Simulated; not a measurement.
# C_i (10-fold void) (−2) in a 128-atom cell of C (Fd-3m)

One charge state (−2) of a self-interstitial in C (Fd-3m), run in a cell of 128 host atoms with 1 C put in.

Method: plane-wave PAW DFT, PBEsol; relaxation and single points of a defect supercell at fixed charge in a uniform background.

### Step 1. The starting structure

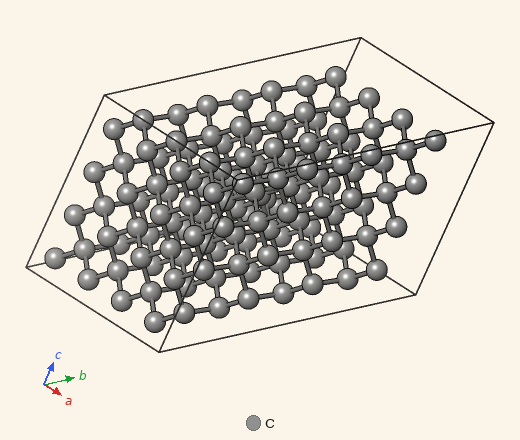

The starting structure, seen slightly off an axis (carbon grey).

The cell holds 129 atoms: 129 C. Its edges and angles: a = 10.052 Å, b = 10.052 Å, c = 10.052 Å, α = 60.0°, β = 60.0°, γ = 60.0°. It derives from C (space group Fd-3m). Nearest the centre at fractional (0.188, 0.688, 0.688): C129 at 0.00 Å, C63 at 1.54 Å, C31 at 1.54 Å, C61 at 1.54 Å, C55 at 1.54 Å, C56 at 1.78 Å, C62 at 1.78 Å, C32 at 1.78 Å. The cell carries charge −2.

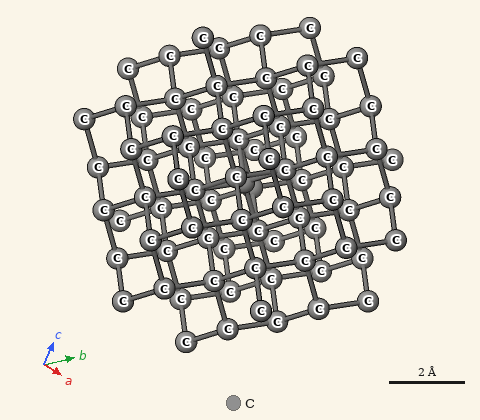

The atoms within 5 Å of the centre.

Screening for the image-charge correction: ε∞ = 5.87, ε0 = 5.87, from a response run on this crystal (DFPT, PBEsol) at that run's own cell.

The cell's shortest repeat is 10.1 Å.

### Step 2. Relaxation, PBEsol

Random displacements of about 0.05 Å break the site symmetry at the start, so that the relaxation can reach a distorted minimum if there is one. Forces are taken at one point at (¼, ¼, ¼). The cell holds 2 electrons more than the neutral one, with a uniform background that keeps it neutral on the whole.

File qm2.relax/input.yaml:

```yaml
crystal:
  lattice:
    - [0.0, 7.107606, 7.107606]
    - [7.107606, 0.0, 7.107606]
    - [7.107606, 7.107606, 0.0]
  atoms:
    - { symbol: C, position: [0.0, 0.0, 0.0] }
    - { symbol: C, position: [0.0625, 0.0625, 0.0625] }
[... 2 atom lines left out ...]
    - { symbol: C, position: [0.0, 0.0, 0.5] }
    - { symbol: C, position: [0.0625, 0.0625, 0.5625] }
    - { symbol: C, position: [0.0, 0.0, 0.75] }
[... 9 atom lines left out ...]
    - { symbol: C, position: [0.0, 0.5, 0.0] }
    - { symbol: C, position: [0.0625, 0.5625, 0.0625] }
[... 3 atom lines left out ...]
    - { symbol: C, position: [0.0625, 0.5625, 0.5625] }
    - { symbol: C, position: [0.0, 0.5, 0.75] }
    - { symbol: C, position: [0.0625, 0.5625, 0.8125] }
    - { symbol: C, position: [0.0, 0.75, 0.0] }
[... 3 atom lines left out ...]
    - { symbol: C, position: [0.0, 0.75, 0.5] }
    - { symbol: C, position: [0.0625, 0.8125, 0.5625] }
    - { symbol: C, position: [0.0, 0.75, 0.75] }
    - { symbol: C, position: [0.0625, 0.8125, 0.8125] }
[... 2 atom lines left out ...]
    - { symbol: C, position: [0.25, 0.0, 0.25] }
[... 1 atom line left out ...]
    - { symbol: C, position: [0.25, 0.0, 0.5] }
[... 1 atom line left out ...]
    - { symbol: C, position: [0.25, 0.0, 0.75] }
[... 1 atom line left out ...]
    - { symbol: C, position: [0.25, 0.25, 0.0] }
[... 5 atom lines left out ...]
    - { symbol: C, position: [0.25, 0.25, 0.75] }
    - { symbol: C, position: [0.3125, 0.3125, 0.8125] }
    - { symbol: C, position: [0.25, 0.5, 0.0] }
    - { symbol: C, position: [0.3125, 0.5625, 0.0625] }
[... 2 atom lines left out ...]
    - { symbol: C, position: [0.25, 0.5, 0.5] }
    - { symbol: C, position: [0.3125, 0.5625, 0.5625] }
    - { symbol: C, position: [0.25, 0.5, 0.75] }
    - { symbol: C, position: [0.3125, 0.5625, 0.8125] }
    - { symbol: C, position: [0.25, 0.75, 0.0] }
[... 1 atom line left out ...]
    - { symbol: C, position: [0.25, 0.75, 0.25] }
    - { symbol: C, position: [0.3125, 0.8125, 0.3125] }
    - { symbol: C, position: [0.25, 0.75, 0.5] }
    - { symbol: C, position: [0.3125, 0.8125, 0.5625] }
    - { symbol: C, position: [0.25, 0.75, 0.75] }
    - { symbol: C, position: [0.3125, 0.8125, 0.8125] }
[... 14 atom lines left out ...]
    - { symbol: C, position: [0.5, 0.25, 0.75] }
[... 5 atom lines left out ...]
    - { symbol: C, position: [0.5, 0.5, 0.5] }
    - { symbol: C, position: [0.5625, 0.5625, 0.5625] }
    - { symbol: C, position: [0.5, 0.5, 0.75] }
[... 3 atom lines left out ...]
    - { symbol: C, position: [0.5, 0.75, 0.25] }
[... 1 atom line left out ...]
    - { symbol: C, position: [0.5, 0.75, 0.5] }
[... 1 atom line left out ...]
    - { symbol: C, position: [0.5, 0.75, 0.75] }
[... 7 atom lines left out ...]
    - { symbol: C, position: [0.75, 0.0, 0.75] }
[... 10 atom lines left out ...]
    - { symbol: C, position: [0.8125, 0.5625, 0.0625] }
[... 6 atom lines left out ...]
    - { symbol: C, position: [0.75, 0.75, 0.0] }
[... 5 atom lines left out ...]
    - { symbol: C, position: [0.75, 0.75, 0.75] }
    - { symbol: C, position: [0.8125, 0.8125, 0.8125] }
    - { symbol: C, position: [0.1875, 0.6875, 0.6875] }
  host:
    repeats: [4, 4, 4]
    atoms:
      - { symbol: C, position: [0.0, 0.0, 0.0] }
      - { symbol: C, position: [0.25, 0.25, 0.25] }
total_charge: -2
basis:
  ecutwfc: 420
  xc_grid: 2
hamiltonian:
  xc: pbesol
kpoints:
  mp_grid: { grid: [1, 1, 1], shift: [0.25, 0.25, 0.25] }
scf:
  occupations: { method: fixed }
  max_iter: 80
output:
  forces: true
  charged_corrections:
    epsilon: 5.87
    static_epsilon: 5.87
    defect_position: [0.1875, 0.6875, 0.6875]
relax:
  f_tol: 0.02
  max_steps: 80
  random_displacement: { amplitude: 0.05, seed: 6619 }
checkpoint:
  write: "../qm2.relax.run"
  compress: false
  write_wavefunctions: true
  write_every: 100000
```

On the command line:

```
> dft run input.yaml --threads 8 --pin off --max-ram 22609MiB --backend cpu --events-out ev --progress --plain --runs-dir out
```

Numbers of over 12 decimals in the logs are rounded to 6 here.

Output:

```text
[... repeated set-up lines and file paths are left out, and long positions are rounded to six places ...]
Engine: dft, aarch64-unknown-linux-gnu
Pseudopotentials: kind: paw
Pseudopotential: C, paw, valence charge 4, recommended cutoff 420 eV (normal), C.paw
Functional definition: PBEsol
  exchange = pbesol_x
  correlation = pbesol_c
Crystal: 129 atoms, lattice volume = 718.125 Å³
Basis set: ecut = 420 eV, 14163 PW (Γ), exchange–correlation on 144×144×144 points (8 copies of the dense FFT grid, shifted against one another)
Bands: 388, of which v1, the nominal top of the filled ones, is band 259 counted from 1 (258 counted from 0)
Symmetry: 1 space group operations
k-points: 1
Non-local potential: C, projectors of the file, l = 0: 2, l = 1: 2, l = 2: 1
PAW form: soft (Blöchl's): semilocal exchange-correlation on the pseudo side does not see the compensation charge
PAW frozen core: C, regenerated for the run's functional, and the local potential with it (the file was generated under x = pbe(κ = 0.804, μ = 0.219515), c = pbe(β = 0.066725))
PAW one-centre angular grid: C, 110 points (default); XC on 64 Gauss nodes
Initial density: superposition of atomic densities (neutral atoms scaled as one to the charged cell's electrons: chi_scale 0, normalization atom), corrected by the library's trained network
Initial wavefunctions: pseudopotential atomic-orbital guess
Functional: x = pbesol(κ = 0.804, μ = 0.123457), c = pbesol(β = 0.046)
SCF iter   1: F=—  HF=-31753.264940 eV  |F-HF|=—  |Δ(HF+E_count)|=         —  Δρ=3.55e-2  dr2=2.32e1  ethr=1.77e-3  ⟨swp⟩=5.0  Hψ=1314  notcnv=0  defer=123
preconditioner: auto → Resta (q_TF=auto, 2.584 Å⁻¹)  ε∞=4.4  [insulator: Δε(μ)=0.125 eV  Ē_g=17.034 eV  n_scr=180 (ndim 8)  ℏωp=31.5 eV  f_vac=0.000  ε∞_Penn≈4.4]
SCF iter   2: F=—  HF=-31750.241236 eV  |F-HF|=—  |Δ(HF+E_count)|=    3.02e0  Δρ=2.00e-2  dr2=6.38e0  ethr=1.77e-3  ⟨swp⟩=4.0  Hψ=672  notcnv=0  defer=126
SCF iter   3: F=—  HF=-31749.793945 eV  |F-HF|=—  |Δ(HF+E_count)|=   4.47e-1  Δρ=8.91e-3  dr2=1.28e0  ethr=1.23e-3  ⟨swp⟩=2.0  Hψ=401  notcnv=0  defer=119
SCF iter   4: F=—  HF=-31749.694173 eV  |F-HF|=—  |Δ(HF+E_count)|=   9.98e-2  Δρ=9.05e-3  dr2=7.80e-1  ethr=2.46e-4  ⟨swp⟩=2.0  Hψ=445  notcnv=0  defer=127
SCF iter   5: F=—  HF=-31749.680720 eV  |F-HF|=—  |Δ(HF+E_count)|=   1.35e-2  Δρ=6.72e-3  dr2=7.12e-1  ethr=1.51e-4  ⟨swp⟩=2.0  Hψ=266  notcnv=0  defer=126
SCF iter   6: F=—  HF=-31749.644375 eV  |F-HF|=—  |Δ(HF+E_count)|=   3.63e-2  Δρ=2.82e-3  dr2=1.32e-1  ethr=1.37e-4  ⟨swp⟩=2.0  Hψ=269  notcnv=0  defer=124
SCF iter   7: F=—  HF=-31749.636979 eV  |F-HF|=—  |Δ(HF+E_count)|=   7.40e-3  Δρ=1.08e-3  dr2=1.98e-2  ethr=2.55e-5  ⟨swp⟩=2.0  Hψ=270  notcnv=0  defer=127
SCF iter   8: F=—  HF=-31749.635451 eV  |F-HF|=—  |Δ(HF+E_count)|=   1.53e-3  Δρ=4.29e-4  dr2=3.25e-3  ethr=3.82e-6  ⟨swp⟩=2.0  Hψ=314  notcnv=0  defer=127
SCF iter   9: F=—  HF=-31749.634439 eV  |F-HF|=—  |Δ(HF+E_count)|=   1.01e-3  Δρ=2.28e-4  dr2=2.66e-4  ethr=6.27e-7  ⟨swp⟩=2.0  Hψ=391  notcnv=0  defer=123
SCF iter  10: F=—  HF=-31749.634424 eV  |F-HF|=—  |Δ(HF+E_count)|=   1.50e-5  Δρ=1.09e-4  dr2=6.44e-5  ethr=5.14e-8  ⟨swp⟩=2.0  Hψ=524  notcnv=0  defer=123
SCF iter  11: F=-31749.634419 eV  HF=-31749.634420 eV  |F-HF|=1.13e-6  |Δ(HF+E_count)|=   4.31e-6  Δρ=1.44e-5  dr2=1.80e-6  ethr=1.93e-9  ⟨swp⟩=3.0  Hψ=930  notcnv=0
SCF 1 converged in 11 iterations: F = -31749.634419 eV  dr2 = 1.80e-6
  greatest PAW one-centre occupation: 0.805 electrons in one spin orbital (limit 2), on the C atom at site 128 (counted from 0), in its partial waves of l = 0
relax step   1: F+E_penalty+E_count = -31749.63441887 eV  Δ(F+E_penalty+E_count) = +0.000e0 eV  max|allowed force component| = 8.236e0 eV/Å  Δτ_max = 0.0000 Å  (11 SCF iters, dr2 threshold 1.00e-5 eV, accepted)
[... the SCF cycles and remarks between the steps are left out from here to the last step ...]
relax step   2: F+E_penalty+E_count = -31757.62772351 eV  Δ(F+E_penalty+E_count) = -7.993e0 eV  max|allowed force component| = 5.310e0 eV/Å  Δτ_max = 0.0914 Å  (8 SCF iters, dr2 threshold 1.00e-4 eV, accepted)
relax step   3: F+E_penalty+E_count = -31762.28119011 eV  Δ(F+E_penalty+E_count) = -4.653e0 eV  max|allowed force component| = 6.837e0 eV/Å  Δτ_max = 0.2000 Å  (6 SCF iters, dr2 threshold 1.00e-4 eV, accepted)
relax step   4: F+E_penalty+E_count = -31764.26214812 eV  Δ(F+E_penalty+E_count) = -1.981e0 eV  max|allowed force component| = 6.218e0 eV/Å  Δτ_max = 0.2000 Å  (6 SCF iters, dr2 threshold 1.00e-4 eV, accepted)
relax step   5: F+E_penalty+E_count = -31766.47998767 eV  Δ(F+E_penalty+E_count) = -2.218e0 eV  max|allowed force component| = 4.321e0 eV/Å  Δτ_max = 0.1949 Å  (6 SCF iters, dr2 threshold 1.00e-4 eV, accepted)
relax step   6: F+E_penalty+E_count = -31768.27467695 eV  Δ(F+E_penalty+E_count) = -1.795e0 eV  max|allowed force component| = 3.372e0 eV/Å  Δτ_max = 0.1976 Å  (5 SCF iters, dr2 threshold 1.00e-4 eV, accepted)
relax step   7: F+E_penalty+E_count = -31769.47461090 eV  Δ(F+E_penalty+E_count) = -1.200e0 eV  max|allowed force component| = 2.257e0 eV/Å  Δτ_max = 0.2000 Å  (5 SCF iters, dr2 threshold 1.00e-4 eV, accepted)
relax step   8: F+E_penalty+E_count = -31769.62561348 eV  Δ(F+E_penalty+E_count) = -1.510e-1 eV  max|allowed force component| = 1.500e0 eV/Å  Δτ_max = 0.0694 Å  (5 SCF iters, dr2 threshold 1.00e-4 eV, accepted)
relax step   9: F+E_penalty+E_count = -31769.57483591 eV  Δ(F+E_penalty+E_count) = +5.078e-2 eV  max|allowed force component| = 1.818e0 eV/Å  Δτ_max = 0.0957 Å  (5 SCF iters, dr2 threshold 1.00e-4 eV, rejected (line search))
relax step  10: F+E_penalty+E_count = -31769.78315893 eV  Δ(F+E_penalty+E_count) = -1.575e-1 eV  max|allowed force component| = 3.358e-1 eV/Å  Δτ_max = 0.0404 Å  (7 SCF iters, accepted)
relax step  11: F+E_penalty+E_count = -31769.42450333 eV  Δ(F+E_penalty+E_count) = +3.587e-1 eV  max|allowed force component| = 2.945e0 eV/Å  Δτ_max = 0.1000 Å  (6 SCF iters, dr2 threshold 7.05e-6 eV, rejected (line search))
relax step  12: F+E_penalty+E_count = -31769.80367434 eV  Δ(F+E_penalty+E_count) = -2.052e-2 eV  max|allowed force component| = 1.715e-1 eV/Å  Δτ_max = 0.0131 Å  (7 SCF iters, accepted)
relax step  13: F+E_penalty+E_count = -31769.80608227 eV  Δ(F+E_penalty+E_count) = -2.408e-3 eV  max|allowed force component| = 1.512e-1 eV/Å  Δτ_max = 0.0063 Å  (4 SCF iters, dr2 threshold 1.84e-6 eV, accepted)
relax step  14: F+E_penalty+E_count = -31769.80684792 eV  Δ(F+E_penalty+E_count) = -7.657e-4 eV  max|allowed force component| = 6.968e-2 eV/Å  Δτ_max = 0.0047 Å  (3 SCF iters, dr2 threshold 5.96e-6 eV, accepted)
relax step  15: F+E_penalty+E_count = -31769.80740369 eV  Δ(F+E_penalty+E_count) = -5.558e-4 eV  max|allowed force component| = 5.520e-2 eV/Å  Δτ_max = 0.0075 Å  (4 SCF iters, dr2 threshold 1.03e-6 eV, accepted)
relax step  16: F+E_penalty+E_count = -31769.80756134 eV  Δ(F+E_penalty+E_count) = -1.576e-4 eV  max|allowed force component| = 2.546e-2 eV/Å  Δτ_max = 0.0036 Å  (4 SCF iters, dr2 threshold 6.47e-7 eV, accepted)
SCF iter   1: F=—  HF=-31769.808432 eV  |F-HF|=—  |Δ(HF+E_count)|=         —  Δρ=1.05e-4  dr2=5.94e-5  ethr=1.82e-7  ⟨swp⟩=5.0  Hψ=728  notcnv=0  defer=122
SCF iter   2: F=—  HF=-31769.807616 eV  |F-HF|=—  |Δ(HF+E_count)|=   8.17e-4  Δρ=5.07e-5  dr2=1.13e-5  ethr=1.15e-8  ⟨swp⟩=2.0  Hψ=405  notcnv=0  defer=120
SCF iter   3: F=—  HF=-31769.807612 eV  |F-HF|=—  |Δ(HF+E_count)|=   3.77e-6  Δρ=9.11e-6  dr2=4.35e-7  ethr=2.18e-9  ⟨swp⟩=3.0  Hψ=526  notcnv=0  defer=120
SCF iter   4: F=-31769.807612 eV  HF=-31769.807612 eV  |F-HF|=7.06e-9  |Δ(HF+E_count)|=   8.49e-8  Δρ=2.40e-6  dr2=2.80e-8  ethr=1.93e-11  ⟨swp⟩=5.0  Hψ=963  notcnv=0
SCF 17 converged in 4 iterations: F = -31769.807612 eV  dr2 = 2.80e-8
relax step  17: F+E_penalty+E_count = -31769.80761166 eV  Δ(F+E_penalty+E_count) = -5.032e-5 eV  max|allowed force component| = 7.312e-3 eV/Å  Δτ_max = 0.0018 Å  (4 SCF iters, accepted)
NSCF: frozen V_eff on 1 k-points
the band table was solved once a step of the walk had ended and its energy, with any forces and stress, was formed, with the checks that follow a solve (1762 applications of the Hamiltonian). They found nothing against the state; [...]
SCF converged after 4 iterations
Free energy (F): -31769.807612 eV
Harris-Foulkes:  -31769.807612 eV  (|F-HF|=7.06e-9)
Internal energy: -31769.807612 eV  (E = F + TS)
E sigma→0 (E₀):  -31769.807612 eV
Fermi energy:    16.590383 eV
--- Per-component energies (eV) ---
  E_band       = 2362.733458
  E_kinetic    = 12042.560610
  E_local      = -7941.996325  (includes V_loc(G=0)·N_el)
  E_nonlocal   = 3471.822458
  E_hartree    = 1758.492184
  E_xc         = -6289.793753
  E_vxc        = -7834.921354  (∫ρ·V_xc dr)
  E_paw        = -12311.597324  (= ΣΔE_a)
  E_vpaw       = -891.716393  (= ΣTr[D̂ρ^β])
  E_aug_tail   = 0.001134  (compensation charges beyond the density's cutoff)
  E_ewald      = -22502.018561
  E_core_change = 2.721965  (= ΣΔE_core)
  E_smearing   = -0.000000  (= −TS)
  E_closure    = -0.000000  (closes the sum)
  E_deformation_potential = -43.944979  (in the stress; not in F)
  Σ components = -31769.807612   (vs F -31769.807612, Δ=0.00e0)
--- Forces (eV/Å), atoms counted from 1 ---
  atom   1  C     -0.00041402    -0.00046233     0.00152471
  atom   2  C     -0.00054317     0.00032743    -0.00012539
  [... 21 atoms left out ...]
  atom  24  C      0.00065296    -0.00282206     0.00281593
  [... 5 atoms left out ...]
  atom  30  C     -0.00005094     0.00008383     0.00034306
  atom  31  C     -0.00087378     0.00379862     0.00077844
  atom  32  C     -0.00178620     0.00042930     0.00051688
  [... 22 atoms left out ...]
  atom  55  C     -0.00396902     0.00098584     0.00323348
  atom  56  C     -0.00097410    -0.00412391     0.00089461
  [... 4 atoms left out ...]
  atom  61  C     -0.00678691    -0.00110079     0.00029158
  atom  62  C      0.00019912    -0.00351021     0.00151480
  atom  63  C      0.00449580     0.00712655    -0.00336480
  [... 65 atoms left out ...]
  atom 129  C      0.00731204     0.00062657    -0.00475218
  max |Σ_I F_I| component: 7.91e-5 eV/Å
--- Charged-cell corrections in eV (Makov–Payne, q = -2.000 e, ε = 5.870) ---
  F (periodic)     = -31769.807612  (uncorrected; the corrections below are reported, never added to it)
  E_corr1          = +1.582401  (monopole, q²α_M/2εL)
  F Makov-Payne    = -31768.225210  (F + E_corr1; no measured alignment; for a localised charge, not one spread in a band: unchecked)
  no potential alignment in this run, which stands beside a crystal: run the host's input off dft write-host-input, and read the two finished runs by dft place-levels (neither reads a slab, a wire or a sheet, whose cell leaves a vacuum)
--- Band table (eV) ---
  k-point 0: bands = ["-8.1370", "-7.2779", "-6.7640", "-6.7132", [... 380 left out ...] "24.4582", "24.4865", "24.5097", "24.5537"]
--- Relaxed structure (17 steps of the walk, 15 accepted, 0 SCFs on fresh bases) ---
  F+E_penalty+E_count = -31769.80761166 eV   max|allowed force component| = 7.312e-3 eV/Å
  atoms:
    - { symbol: C, position: [0.001024, -0.001132, -0.000150] }
    - { symbol: C, position: [0.062759, 0.061812, 0.063279] }
    [... 21 atoms left out ...]
    - { symbol: C, position: [0.063838, 0.556880, 0.814474] }
    [... 5 atoms left out ...]
    - { symbol: C, position: [0.052022, 0.830601, 0.555021] }
    - { symbol: C, position: [-0.004538, 0.751905, 0.748327] }
    - { symbol: C, position: [0.061888, 0.809143, 0.807810] }
    [... 22 atoms left out ...]
    - { symbol: C, position: [0.253164, 0.471410, 0.768042] }
    - { symbol: C, position: [0.315868, 0.550330, 0.816775] }
    [... 4 atoms left out ...]
    - { symbol: C, position: [0.232176, 0.804480, 0.475632] }
    - { symbol: C, position: [0.312843, 0.835798, 0.548134] }
    - { symbol: C, position: [0.245441, 0.721766, 0.715409] }
    [... 65 atoms left out ...]
    - { symbol: C, position: [0.268305, 0.665304, 0.596497] }
```

Run time: 2.3 min. Hardware: 8 threads of Arm Neoverse V2, shared host; peak memory 1.9 GiB.

Relaxation path:

```tsv
step	energy less that of the first step (eV)	largest force component (eV/Å)
1	0.0000	8.2359
2	-7.9933	5.3103
3	-12.6468	6.8373
4	-14.6277	6.2181
5	-16.8456	4.3213
6	-18.6403	3.3725
7	-19.8402	2.2568
8	-19.9912	1.4998
9	-19.9404	1.8177
10	-20.1487	0.3358
11	-19.7901	2.9447
12	-20.1693	0.1715
13	-20.1717	0.1512
14	-20.1724	0.0697
15	-20.1730	0.0552
16	-20.1731	0.0255
17	-20.1732	0.0073
```

Relaxation steps 9, 11 were tried and not accepted.

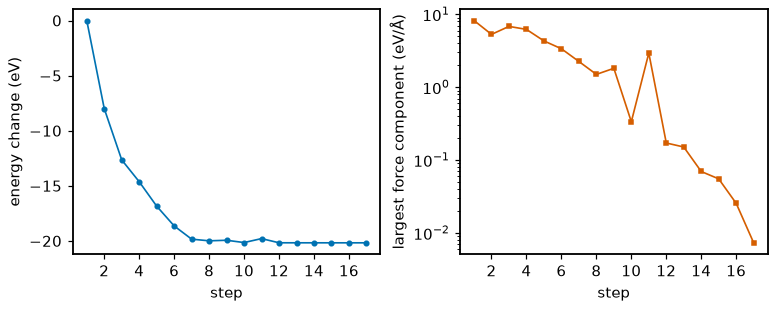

Energy and largest force along the relaxation.

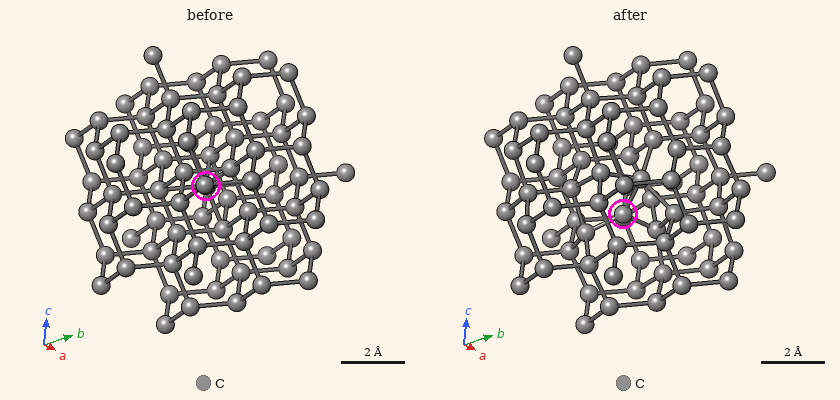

Before and after: the atoms that start within 5 Å of the centre. C129, which moves most, is ringed if it is among them.

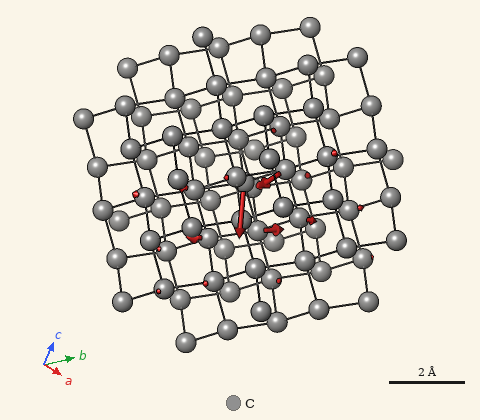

Displacements in the relaxation from the typed sites near the centre, exaggerated, the mean shift taken out; the longest in the cell stands for 0.90 Å.

The atoms that moved most (Å, from the sites as typed, ahead of the random displacement, the mean shift of all atoms taken out):

```tsv
atom	dx	dy	dz	length
C129	-0.800	-0.078	0.415	0.905
C63	-0.442	-0.283	-0.235	0.575
C61	0.218	-0.305	0.259	0.456
C54	-0.147	0.247	-0.224	0.364
C55	-0.071	0.146	-0.182	0.244
C62	0.068	-0.105	0.166	0.208
C30	0.080	-0.133	0.053	0.164
C48	-0.028	0.092	-0.103	0.141
```

The largest force component ends at 0.0073 eV/Å, within the tolerance of 0.02 eV/Å. The energy fell by 20.17 eV, counted from the randomly displaced start.

Neighbours of C129 at the end:

```tsv
atom	distance (Å)
C54	1.333
C61	1.341
C63	1.441
C62	1.758
C55	1.862
C30	2.065
C56	2.101
C85	2.230
```

Among the bonds that opened: C63–C64 1.54 to 2.22 Å; C54–C61 1.54 to 2.35 Å.

Among the atoms that came to bonding distance: C54–C129 1.33 Å (from 1.78).

(Continued in part 2 of 2.)

[Logs are printed without paths, hosts, clocks, repeated set-up lines and the standing remarks that a program may print on its own settings, such as how far it seeks lower states.]

[Hosts, paths, dates, database ids (printed as entryN), source tags and the programs' standing remarks are cut or masked in the printed files.]

[A defect's name tells the site on which it was built; relaxed atoms can leave that site.]

[For some hosts the program warned that the k-mesh of the response run may be too coarse for force constants and the static dielectric constant; such warnings are not shown here.]
